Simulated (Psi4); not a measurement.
# NH3 (ammonia): SVWN5/def2-TZVPPD

Aim: the energy change on altering one bond length of NH3 (ammonia) at SVWN5/def2-TZVPPD, from 2 runs. 

The calculation is run with Psi4 1.11.

**Experimental background.**

From NIST CCCBDB, for the gas: dipole moment 1.47 D.

The runs below are set against these values where they give the same quantity.

## (1) The structure to begin with

The species is NH3 (4 atoms), meant as a singlet with charge 0. As SMILES, `N`. Geometry: relaxed at PBE0-D4/def2-TZVP.

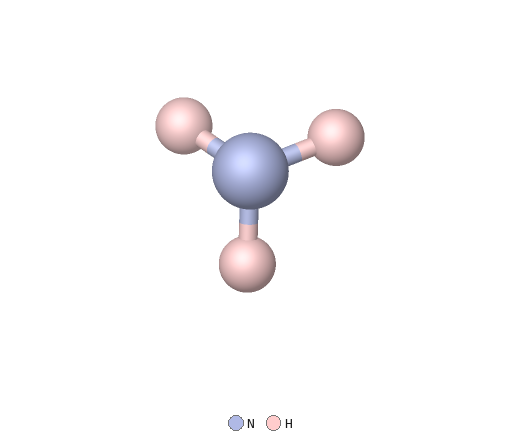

Viewed from a chosen angle; nitrogen light blue, hydrogen pink.

## (2) A single-point energy at SVWN5/def2-TZVPPD

Input file job.dat:

```
memory 2.2 GB

molecule system {
  N
  H 1 1.012576
  H 1 1.012571 2 107.06361
  H 1 1.01257 3 107.06239 2 114.53498
  symmetry c1
}

set {
  basis                def2-TZVPPD
  reference            rks
  puream               true
  e_convergence        1e-09
  d_convergence        1e-08
  scf_type             pk
  dft_radial_points    99
  dft_spherical_points 590
}

e, wfn = energy('scf', dft_functional={"name": "SVWN5", "x_functionals": {"LDA_X": {}}, "c_functionals": {"LDA_C_VWN": {}}}, return_wfn=True)
print_variables()
```

Command:

```bash
$ psi4 -i job.dat -o job.out -n 1
```

job.out:

```text
[...]
  Running in c1 symmetry.
[...]
  Nuclear repulsion =   11.949536131192712
[...]
  Multiplicity = 1
[...]
  Nalpha       = 5
  Nbeta        = 5
[...]
    Number of basis functions: 88
[...]
   @RKS iter   1:   -55.74889549432790   -8.63450e-03   1.07706e-02 ADIIS/DIIS
[...]
   @RKS iter   9:   -56.10541540734310   -2.65743e-12   6.84713e-10 DIIS
[...]
    Orbital Energies [Eh]
    ---------------------
    Doubly Occupied:
       1A    -13.837464     2A     -0.772930     3A     -0.416678
       4A     -0.416673     5A     -0.228685
[...]
  @RKS Final Energy:   -56.10541540734310
   => Energetics <=
    Nuclear Repulsion Energy =             11.9495361311927120
    One-Electron Energy =                 -99.6261567006185373
    Two-Electron Energy =                  39.0830620420347685
    DFT Exchange-Correlation Energy =      -7.5118568799520462
    Empirical Dispersion Energy =           0.0000000000000000
    VV10 Nonlocal Energy =                  0.0000000000000000
    Total Energy =                        -56.1054154073431022
[...]
 Multipole Moments:
 ------------------------------------------------------------------------------------
     Multipole            Electronic (a.u.)      Nuclear  (a.u.)        Total (a.u.)
 ------------------------------------------------------------------------------------
 L = 1.  Multiply by 2.5417464519 to convert [e a0] to [Debye]
 Dipole X            :          0.2154683           -0.6790929           -0.4636246
 Dipole Y            :         -0.1384919            0.4365026            0.2980107
 Dipole Z            :         -0.1023677            0.3226318            0.2202641
 Magnitude           :                                                    0.5935271
[...]
```

Wall time 11 s (1 thread of Intel Xeon at 2.50GHz (Skylake/Cascade Lake), shared host); peak memory 0.47 GiB.

## (3) The distorted shape at the same level

Input file h3n.dat:

```
memory 2200 mb

molecule system {
  N     -0.63938694     0.37238943     1.01484529
  H      0.41957778    -0.66939769     2.22096299
  H     -2.18437033    -0.66962445     0.58051064
  H      0.88235092     0.66949217    -1.40066500
  units au
  symmetry c1
}

set basis def2-TZVPPD
set puream true
set e_convergence 1e-09
set d_convergence 1e-08
set scf_type pk
set dft_radial_points 99
set dft_spherical_points 590

result, w = energy('scf', dft_functional={"name": "SVWN5", "x_functionals": {"LDA_X": {}}, "c_functionals": {"LDA_C_VWN": {}}}, return_wfn=True)
oeprop(w, 'LOWDIN_CHARGES', 'MAYER_INDICES', 'WIBERG_LOWDIN_INDICES', title='SCF')
```

Command:

```bash
$ psi4 -i h3n.dat -o h3n.out -n 1
```

h3n.out:

```text
[...]
  Running in c1 symmetry.
[...]
  Nuclear repulsion =   10.594475564594017
[...]
  Multiplicity = 1
[...]
  Nalpha       = 5
  Nbeta        = 5
[...]
    Number of basis functions: 88
[...]
   @RKS iter   1:   -55.59539914719554    1.42310e-02   1.11509e-02 ADIIS/DIIS
[...]
   @RKS iter  11:   -56.02657003452771   -1.86517e-11   4.55617e-09 DIIS
[...]
    Orbital Energies [Eh]
    ---------------------
    Doubly Occupied:
       1A    -13.869250     2A     -0.744531     3A     -0.416284
       4A     -0.346877     5A     -0.228223
[...]
  @RKS Final Energy:   -56.02657003452771
   => Energetics <=
    Nuclear Repulsion Energy =             10.5944755645940170
    One-Electron Energy =                 -96.9900822386815378
    Two-Electron Energy =                  37.7385971200437993
    DFT Exchange-Correlation Energy =      -7.3695604804839885
    Empirical Dispersion Energy =           0.0000000000000000
    VV10 Nonlocal Energy =                  0.0000000000000000
    Total Energy =                        -56.0265700345277082
[...]
 Multipole Moments:
 ------------------------------------------------------------------------------------
     Multipole            Electronic (a.u.)      Nuclear  (a.u.)        Total (a.u.)
 ------------------------------------------------------------------------------------
 L = 1.  Multiply by 2.5417464519 to convert [e a0] to [Debye]
 Dipole X            :         -0.2818660            0.4226627            0.1407966
 Dipole Y            :          0.2348991           -0.7291268           -0.4942278
 Dipole Z            :          0.4473677           -0.6707823           -0.2234146
 Magnitude           :                                                    0.5603560
[...]
```

Wall time 11 s (1 thread of Intel Xeon at 2.50GHz (Skylake/Cascade Lake), shared host); peak memory 0.47 GiB.

## (4) Summary of results

Level: SVWN5/def2-TZVPPD.

| quantity | value |
| --- | --- |
| first shape: total energy | -56.10542 Eh |
| first shape: dipole moment | 1.51 D |
| first shape: HOMO energy | -6.22 eV |
| first shape: LUMO energy | -0.32 eV |
| first shape: HOMO–LUMO gap | 5.90 eV |
| distorted shape: total energy | -56.02657 Eh |
| distorted shape: dipole moment | 1.42 D |
| distorted shape: HOMO energy | -6.21 eV |
| distorted shape: LUMO energy | -2.25 eV |
| distorted shape: HOMO–LUMO gap | 3.96 eV |
| energy change with the N1–H4 bond stretched from 1.013 to 1.519 Å | 2.145 eV |

In words: One bond (distorted shape) is far stretched, which a spin-restricted single reference describes badly; a broken-symmetry solution may lie lower. With the N1–H4 bond stretched from 1.013 to 1.519 Å the energy rises by 2.15 eV (49 kcal/mol). The first shape isn't relaxed at this level, so the change isn't measured from a minimum. A restricted reference can't describe the breaking bond well at this length. Experiment gives 1.47 D for the dipole moment (NIST CCCBDB), so the computed value is 0.04 D (2.6 %) too high.
